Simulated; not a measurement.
## Single-point calculation, with input and output: SnO2

- system: SnO2 (Cm, 12 atoms in the cell)
- method: DFT, PBE, dispersion d3bj, plane waves, PAW, PAW set soft_1, no spin polarisation

The structure derives from a Materials Project entry. Some settings of this run were made unusual or wrong on purpose.

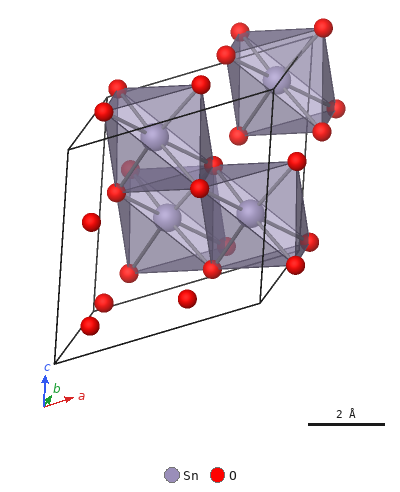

The input geometry (polyhedral view of the cell of the calculation, seen slightly off an axis; polyhedra are completed across the faces of the cell).

### What the run reported

```csv
quantity,value
outcome,converged
space group (tolerance 0.01 Å),Cm (8)
electrons treated,104
free energy,−28636.3669 eV
Fermi energy,8.022 eV
gap on the k-point mesh,1.55 eV
pressure,1.83 GPa
largest force (length of the vector),1.625 eV/Å
hardware,"4 threads of Intel Xeon (Granite Rapids), 32 GiB of memory available, shared host"
wall time,11 s (CPU time 43 s)
peak memory,1 GiB
```

### Remarks

This input holds a deliberate fault: fixed occupations whatever the gap (`scf.occupations`). It did no harm here: the run converged to the energy of the sound run within 1 meV per atom.

### Input file
```yaml
crystal:
  lattice:
    - [3.2373377712, 1.8690778337, 4.2908446647]
    - [-3.2373377712, 1.8690778337, 4.2908446647]
    - [0.0, -3.7381556673, 4.2908446647]
  atoms:
    - { symbol: Sn, position: [0.8599645578, 0.8671861082, 0.8671861078] }
    - { symbol: Sn, position: [0.3599997997, 0.367185278, 0.8671900562] }
    - { symbol: Sn, position: [0.3599997997, 0.8671900566, 0.3671852777] }
    - { symbol: Sn, position: [0.8599785454, 0.3671902281, 0.3671902278] }
    - { symbol: O, position: [0.1451301449, 0.6091627889, 0.6091627847] }
    - { symbol: O, position: [0.6451499791, 0.1092229961, 0.6091883187] }
    - { symbol: O, position: [0.6451499791, 0.6091883229, 0.1092229919] }
    - { symbol: O, position: [0.6200220514, 0.6025949901, 0.6025949968] }
    - { symbol: O, position: [0.1451389511, 0.1092108557, 0.1092108515] }
    - { symbol: O, position: [0.1200680818, 0.1025396467, 0.6025570374] }
    - { symbol: O, position: [0.1200680818, 0.6025570306, 0.1025396534] }
    - { symbol: O, position: [0.6200753126, 0.1025680515, 0.1025680583] }
basis:
  ecutwfc: 520.0
kpoints:
  mp_grid: { grid: [6, 6, 6] }
hamiltonian:
  xc: pbe
  pseudopotentials: { kind: paw, paw: { folder: soft_1 } }
  dispersion: d3bj
scf:
  occupations: { method: fixed }
  max_iter: 75
output:
  forces: true
  eigenvalues: true
  stress: true
```

Launched with:
```bash
dft run input.yaml --threads 4 --pin off --max-ram 8192MiB --backend cpu --events-out ev --progress --plain --runs-dir out
```

### The program's output
```
Engine: dft, x86_64-unknown-linux-gnu
Pseudopotentials: kind: paw
Pseudopotential: Sn, paw, valence charge 14, recommended cutoff 420 eV (normal), [file]
Pseudopotential: O, paw, valence charge 6, recommended cutoff 420 eV (normal), [file]
Functional definition: PBE
  parameter kappa = 0.804
  parameter beta = 0.06672455060314922
  exchange = pbe_x(kappa = kappa, mu = beta*pi^2/3)
  correlation = pbe_c(beta = beta)
Crystal: 12 atoms, lattice volume = 155.779 Å³
Basis set: ecut = 520 eV, 4179 PW (Γ), exchange–correlation on 90×90×90 points (8 copies of the dense FFT grid, shifted against one another)
Bands: 64, of which v1, the nominal top of the filled ones, is band 52 counted from 1 (51 counted from 0)
Symmetry: 2 space group operations
Space group: Cm (ITA 8), of the structure as read, at distance tolerance 5.4e-5 Å
k-points: 68 of 216 (time reversal used)
Non-local potential: Sn, projectors of the file, l = 0: 2, l = 1: 2, l = 2: 2, l = 3: 1
Non-local potential: O, projectors of the file, l = 0: 2, l = 1: 2, l = 2: 1
PAW form: soft (Blöchl's): semilocal exchange-correlation on the pseudo side does not see the compensation charge
PAW one-centre angular grid: Sn, 590 points (default); XC on 64 Gauss nodes
PAW one-centre angular grid: O, 110 points (default); XC on 64 Gauss nodes
Initial density: superposition of atomic densities (chi_scale 0.1, normalization cell, long waves kept (reshape's long-wave potential 0.05 eV rms))
Initial wavefunctions: pseudopotential atomic-orbital guess
Functional: x = pbe(κ = 0.804, μ = 0.2195149727645171), c = pbe(β = 0.06672455060314922)
SCF iter   1: F=—  HF=-28637.759280 eV  |F-HF|=—  |Δ(HF+E_count)|=         —  Δρ=6.72e-2  dr2=5.83e0  ethr=3.10e-3  ⟨swp⟩=4.0  Hψ=16508  notcnv=0  defer=638
preconditioner: auto → Resta (q_TF=auto, 2.551 Å⁻¹)  ε∞=3.5  [insulator: Δε(μ)=1.890 eV  Ē_g=19.298 eV  n_scr=50 (ndim 8)  ℏωp=30.3 eV  f_vac=0.022  ε∞_Penn≈3.5]
SCF iter   2: F=—  HF=-28636.534405 eV  |F-HF|=—  |Δ(HF+E_count)|=    1.22e0  Δρ=3.37e-2  dr2=1.19e0  ethr=3.10e-3  ⟨swp⟩=3.0  Hψ=8790  notcnv=0  defer=541
SCF iter   3: F=—  HF=-28636.370448 eV  |F-HF|=—  |Δ(HF+E_count)|=   1.64e-1  Δρ=1.07e-2  dr2=2.05e-1  ethr=1.15e-3  ⟨swp⟩=3.0  Hψ=7666  notcnv=0  defer=347
automatic band count: iteration 3 solves 60 bands in place of 64: the levels show a gap, and the empty bands left out lie too high to hold charge; the band table lists the bands solved (type scf.n_extra_bands for more)
SCF iter   4: F=—  HF=-28636.356694 eV  |F-HF|=—  |Δ(HF+E_count)|=   1.38e-2  Δρ=2.71e-3  dr2=9.26e-3  ethr=1.97e-4  ⟨swp⟩=2.2  Hψ=5938  notcnv=0  defer=398
SCF iter   5: F=—  HF=-28636.365195 eV  |F-HF|=—  |Δ(HF+E_count)|=   8.50e-3  Δρ=1.46e-3  dr2=2.77e-3  ethr=8.90e-6  ⟨swp⟩=2.5  Hψ=5912  notcnv=0  defer=404
SCF iter   6: F=—  HF=-28636.366473 eV  |F-HF|=—  |Δ(HF+E_count)|=   1.28e-3  Δρ=8.89e-4  dr2=1.04e-3  ethr=2.66e-6  ⟨swp⟩=2.0  Hψ=6103  notcnv=0  defer=405
SCF iter   7: F=—  HF=-28636.366856 eV  |F-HF|=—  |Δ(HF+E_count)|=   3.83e-4  Δρ=3.01e-4  dr2=1.30e-4  ethr=1.00e-6  ⟨swp⟩=2.0  Hψ=5483  notcnv=0  defer=406
SCF iter   8: F=—  HF=-28636.366981 eV  |F-HF|=—  |Δ(HF+E_count)|=   1.25e-4  Δρ=5.18e-5  dr2=3.98e-6  ethr=1.25e-7  ⟨swp⟩=2.0  Hψ=5558  notcnv=0  defer=217
SCF iter   9: F=—  HF=-28636.366888 eV  |F-HF|=—  |Δ(HF+E_count)|=   9.28e-5  Δρ=7.20e-6  dr2=9.23e-8  ethr=9.62e-11  ⟨swp⟩=11.2  Hψ=23681  notcnv=0
SCF iter  10: F=-28636.366888 eV  HF=-28636.366888 eV  |F-HF|=5.53e-8  |Δ(HF+E_count)|=   1.71e-7  Δρ=7.29e-6  dr2=6.80e-8  ethr=8.87e-11  ⟨swp⟩=4.9  Hψ=17191  notcnv=0
SCF 1 converged in 10 iterations: F = -28636.366888 eV  dr2 = 6.80e-8
  greatest PAW one-centre occupation: 0.996 electrons in one spin orbital (limit 2), on the Sn atom at site 2 (counted from 0), in its partial waves of l = 2
```

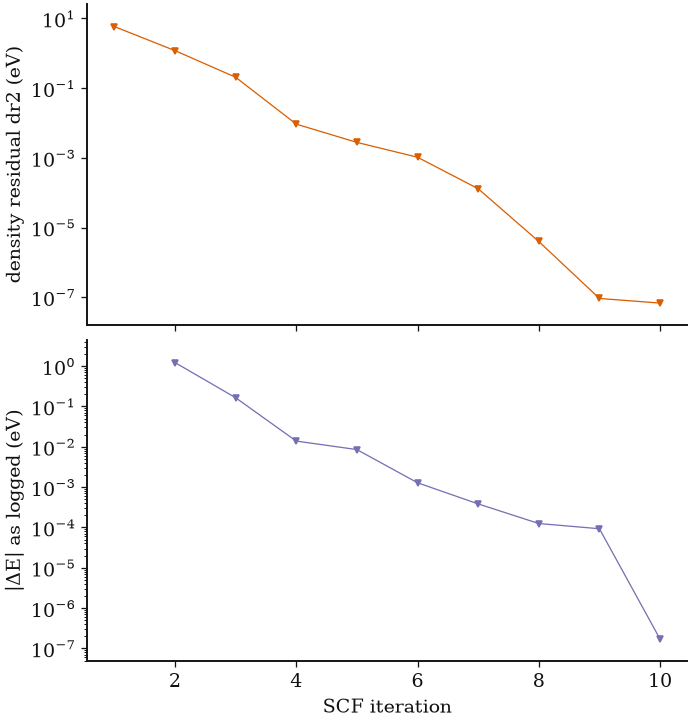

Convergence of the self-consistent field: density residual dr2 and size of the energy change against the SCF iteration. The residual falls at every step.

```
SCF converged after 10 iterations
Free energy (F): -28636.366888 eV
Harris-Foulkes:  -28636.366888 eV  (|F-HF|=5.53e-8)
Internal energy: -28636.366888 eV  (E = F + TS)
E sigma→0 (E₀):  -28636.366888 eV
Fermi energy:    8.021677 eV
--- Per-component energies (eV) ---
  E_band       = -357.784849
  E_kinetic    = 2028.179649
  E_local      = -7177.043214  (includes V_loc(G=0)·N_el)
  E_nonlocal   = 1000.672060
  E_hartree    = 3250.090280
  E_xc         = -1072.302501
  E_vxc        = -1048.287624  (∫ρ·V_xc dr)
  E_paw        = -18794.942551  (= ΣΔE_a)
  E_vpaw       = -1661.486321  (= ΣTr[D̂ρ^β])
  E_aug_tail   = 0.002056  (compensation charges beyond the density's cutoff)
  E_ewald      = -7868.609104
  E_disp       = -2.413564  (pairwise vdW)
  E_smearing   = -0.000000  (= −TS)
  E_closure    = -0.000000  (closes the sum)
  Σ components = -28636.366888   (vs F -28636.366888, Δ=0.00e0)
--- Forces (eV/Å), atoms counted from 1 ---
  atom   1  Sn     1.40161469     0.80922262     0.14906212
  atom   2  Sn     1.39517590     0.80810835     0.14655370
  atom   3  Sn     1.39743031     0.80420360     0.14655370
  atom   4  Sn     1.39904883     0.80774122     0.15226184
  atom   5  O     -0.86416758    -0.49892739    -0.26294863
  atom   6  O     -0.86488647    -0.50093197    -0.26745275
  atom   7  O     -0.86626305    -0.49854767    -0.26745275
  atom   8  O     -0.53055165    -0.30631414     0.11670452
  atom   9  O     -0.86380800    -0.49871978    -0.26645379
  atom  10  O     -0.53501236    -0.30911926     0.11821474
  atom  11  O     -0.53521131    -0.30877466     0.11821474
  atom  12  O     -0.53338521    -0.30795009     0.11671234
  max |Σ_I F_I| component: 3.02e-5 eV/Å
--- Stress (GPa, compression-positive) ---
        2.179145       0.413130       1.095090
        0.413130       1.702104       0.632250
        1.095089       0.632250       1.622725
  P = ⅓ Tr σ = 1.8347 GPa (18.347 kbar)
--- Band table (eV; the first three rows and the last of 68) ---
  k-point 0: bands = ["-12.8295", "-12.8088", "-12.8080", "-12.2300", "-12.0686", "-12.0048", "-11.9708", "-11.9705", "-11.9669", "-11.9450", "-11.9448", "-11.9104", "-11.8189", "-11.8081", "-11.7802", "-11.7667", "-11.7664", "-11.6877", "-11.6874", "-11.6830", "-10.3150", "-9.0711", "-9.0703", "-9.0639", "-8.1705", "-7.2275", "-7.1396", "-7.1391", "1.1150", "1.1159", "1.3483", "3.2238", "3.2402", "3.2404", "3.8320", "4.5083", "4.6395", "4.6404", "6.3413", "6.5222", "6.8347", "6.8348", "6.8459", "6.8907", "6.9822", "7.4208", "7.4485", "7.4490", "7.9264", "7.9271", "7.9739", "8.0217", "9.5716", "12.6797", "12.8329", "12.8336", "13.5178", "14.7152", "14.8264", "14.8273"]
  k-point 1: bands = ["-12.7908", "-12.7706", "-12.7653", "-12.2012", "-12.1146", "-12.0108", "-11.9977", "-11.9895", "-11.9732", "-11.9444", "-11.9389", "-11.9315", "-11.8261", "-11.8139", "-11.7883", "-11.7843", "-11.7735", "-11.7142", "-11.7067", "-11.7035", "-10.2604", "-9.1929", "-8.9733", "-8.9641", "-8.0828", "-7.2987", "-7.2196", "-7.1859", "1.1773", "1.3493", "1.3863", "3.3319", "3.3568", "3.3810", "3.7984", "4.4406", "4.5562", "4.7394", "5.8637", "6.3420", "6.6415", "6.7055", "6.7240", "6.8361", "7.0038", "7.3674", "7.3747", "7.4230", "7.8676", "7.8864", "7.9279", "7.9691", "10.1158", "12.8467", "12.8803", "13.0033", "13.8070", "14.7379", "15.0535", "15.1723"]
  k-point 2: bands = ["-12.6893", "-12.6728", "-12.6430", "-12.2701", "-12.1449", "-12.1258", "-12.1188", "-11.9885", "-11.9599", "-11.9236", "-11.9142", "-11.9095", "-11.8502", "-11.8288", "-11.8173", "-11.8105", "-11.8078", "-11.7447", "-11.7396", "-11.7339", "-10.0938", "-9.4881", "-8.7561", "-8.7444", "-7.8575", "-7.4622", "-7.4107", "-7.3361", "1.3289", "1.4612", "1.9906", "3.4710", "3.5148", "3.5513", "3.7647", "4.4912", "4.5525", "4.9978", "5.0196", "5.8921", "6.2201", "6.2956", "6.3769", "6.4738", "7.1349", "7.3549", "7.3750", "7.4004", "7.7327", "7.7458", "7.9270", "7.9336", "11.1323", "12.7007", "13.2980", "13.3583", "14.4230", "14.6417", "15.8866", "16.0140"]
  k-point 67: bands = ["-12.8379", "-12.8128", "-12.8121", "-12.2346", "-12.0707", "-12.0034", "-11.9725", "-11.9723", "-11.9672", "-11.9476", "-11.9473", "-11.9139", "-11.8184", "-11.8075", "-11.7829", "-11.7689", "-11.7685", "-11.6877", "-11.6874", "-11.6830", "-10.0096", "-9.0001", "-8.9993", "-8.9616", "-8.5601", "-7.4065", "-7.2896", "-7.2892", "1.5643", "1.5653", "1.8477", "3.7062", "3.7829", "3.7831", "4.4011", "4.7822", "4.8937", "4.8947", "6.0235", "6.0235", "6.1446", "6.1593", "6.2711", "6.4208", "6.8674", "6.9316", "6.9323", "6.9495", "6.9841", "7.0376", "7.1154", "7.1156", "11.4770", "13.1579", "13.3406", "13.3414", "13.7852", "15.8557", "15.9174", "15.9178"]
```
